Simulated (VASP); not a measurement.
## SrIr2: pressure against volume, fitted and tested on a withheld row

System: SrIr2, 2 Sr and 4 Ir in the cell, space group Fd-3m. From the study “A VASP study of SrIr2 (LDA): structure first, properties next”.

Method: LDA; plane waves and PAW (Sr_sv, Ir) (VASP 6.6.1). Settings shared by all rows: PAW datasets (Sr_sv, Ir), PAW release LDA 64, 5×5×5 k-mesh, ENCUT 400 eV, ISMEAR 1, SIGMA 0.2 eV. Spin-orbit coupling is left out, and with elements this heavy it would split and shift bands near the Fermi level. The k-sampling is coarse for a metal, so the Fermi level, pressures and the shape of the cell carry errors. Modes at Γ alone can't show that the crystal is stable at other wave vectors. No search among competing phases was made, and a listed structure need not be the one stable at ambient conditions. All values are for a static lattice at zero temperature.

Each row is one run; the cell is scaled evenly and the fractional positions agree within 0.0002.

Computed values, one withheld:

| volume (Å³/atom) | pressure (GPa) |
| --- | --- |
| 17.193 | 12.81 |
| 17.559 | 8.03 |
| 17.924 | 3.79 |
| 18.29 | 0.00 |
| 18.656 | ? |
| 19.022 | -6.38 |
| 19.388 | -9.05 |

Q: What pressure should the row at volume = 18.656 Å³/atom hold? Fit a suitable law to the other rows.

**Law.** The bulk modulus is B = −dP/d ln V, and it changes with volume, so the pressure is fitted as a parabola in u = ln(V/18.29). In symbols, P = c0 + c1 u + c2 u², with pressure in GPa.

**Fit.** Least squares on 6 rows gives c0 = -0.013093, c1 = -180.052 and c2 = 435.652.

| volume (Å³/atom) | u | computed | fit | computed − fit |
| --- | --- | --- | --- | --- |
| 17.193 | -0.061852 | 12.81 | 12.790 | 0.020 |
| 17.559 | -0.040788 | 8.03 | 8.056 | -0.026 |
| 17.924 | -0.020214 | 3.79 | 3.804 | -0.014 |
| 18.29 | 0 | 0.00 | -0.013 | 0.013 |
| 19.022 | 0.039242 | -6.38 | -6.408 | 0.028 |
| 19.388 | 0.0583 | -9.05 | -9.029 | -0.021 |

At V = 18.29, where u = 0, the slope gives B = −dP/d ln V = 180 GPa. The fit crosses zero pressure at u = -7.3e-5, V = 18.29 Å³/atom.

**Prediction.** At volume = 18.656 Å³/atom, u = 0.019813, so the law predicts -3.410 GPa. The computed value is -3.38 GPa, 0.030 above the prediction (0.9 % of it). The row lies between fitted rows, so this is an interpolation. The miss is 1.4 times the rms residual of the fit, 0.021.

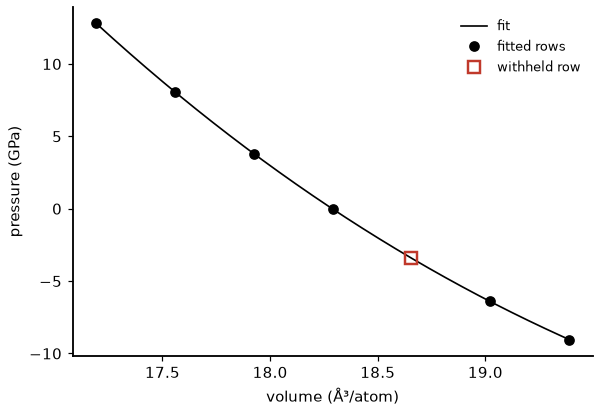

The rows, the fitted law and the withheld row.

Wall times in the study that this comes from, which may hold more runs than are used here (VASP, SCF, LDA, SrIr2, 6 atoms, k-mesh 5×5×5, cutoff 400 eV): 6 runs, 11 to 13 s each, on 4 MPI ranks of AMD EPYC 7R43 (Zen 3), shared host.

[Hosts, paths, dates, database ids (printed as entryN), source tags and the programs' standing remarks are cut or masked in the printed files.]

[A measured line is paired with the nearest computed mode of its activity, which favours agreement.]

[In band tables of VASP the shares of atoms and orbitals are scaled to a sum of 1 inside the atoms' spheres.]
